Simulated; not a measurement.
# Infrared and Raman spectrum of BaTiO₃ from first principles

BaTiO₃, trigonal, space group R3m (No. 160); a = 5.576 Å and c = 6.841 Å. The modes were computed with LDA by linear response, at the computed lattice constants. Each line is drawn with a width of 6 cm⁻¹, chosen for the plot; the lines are those of transverse modes, and the longitudinal ones of polar modes lie higher.

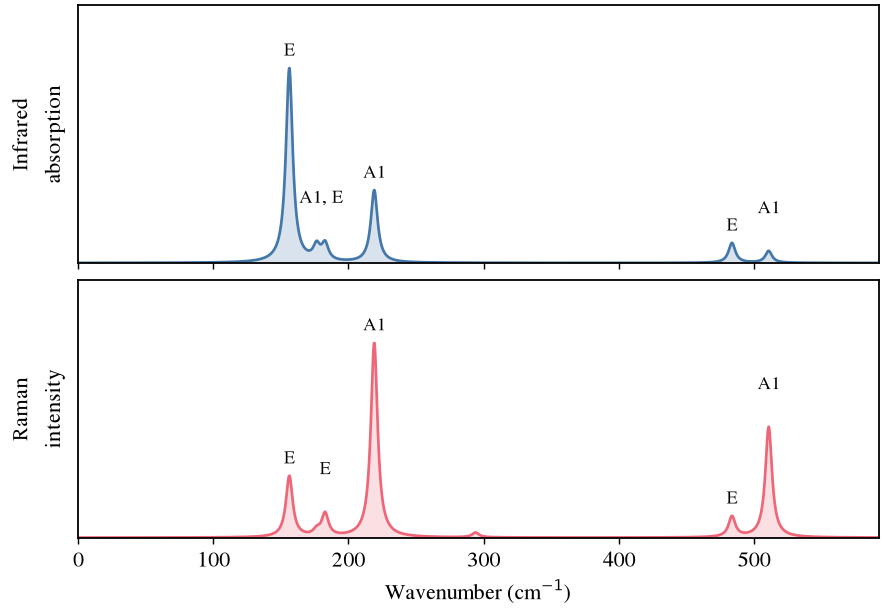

Of the 15 modes at the zone centre three are acoustic. The other 12 lie at eight frequencies. In the infrared spectrum the E mode at 156.3 cm⁻¹ stands out. In the Raman spectrum the A1 mode at 219.1 cm⁻¹ is the strongest. The crystal lacks a centre of inversion, which lets modes appear in both spectra: 156, 176, 183 and 219 cm⁻¹ among others. The mode at 281 cm⁻¹ has next to no strength in either spectrum.

| frequency (cm⁻¹) | modes | symmetry | infrared (strongest = 100) | Raman (strongest = 100) |
| --- | --- | --- | --- | --- |
| 156.3 | 2 | E | 100 | 31 |
| 176.5 | 1 | A1 | 7.4 | 2.8 |
| 182.7 | 2 | E | 8.7 | 12 |
| 219.1 | 1 | A1 | 37 | 100 |
| 280.9 | 1 | A2 | 0 | 0 |
| 294.1 | 2 | E | 0 | 2.5 |
| 483.8 | 2 | E | 10 | 11 |
| 511.0 | 1 | A1 | 6.1 | 57 |

Cost of the run (DFPT phonons and Raman tensors, LDA, BaTiO3, 5 atoms, k-mesh 9×9×9, cutoff 420 eV): 7 min of wall time on 8 threads of Arm Neoverse N1, shared host.
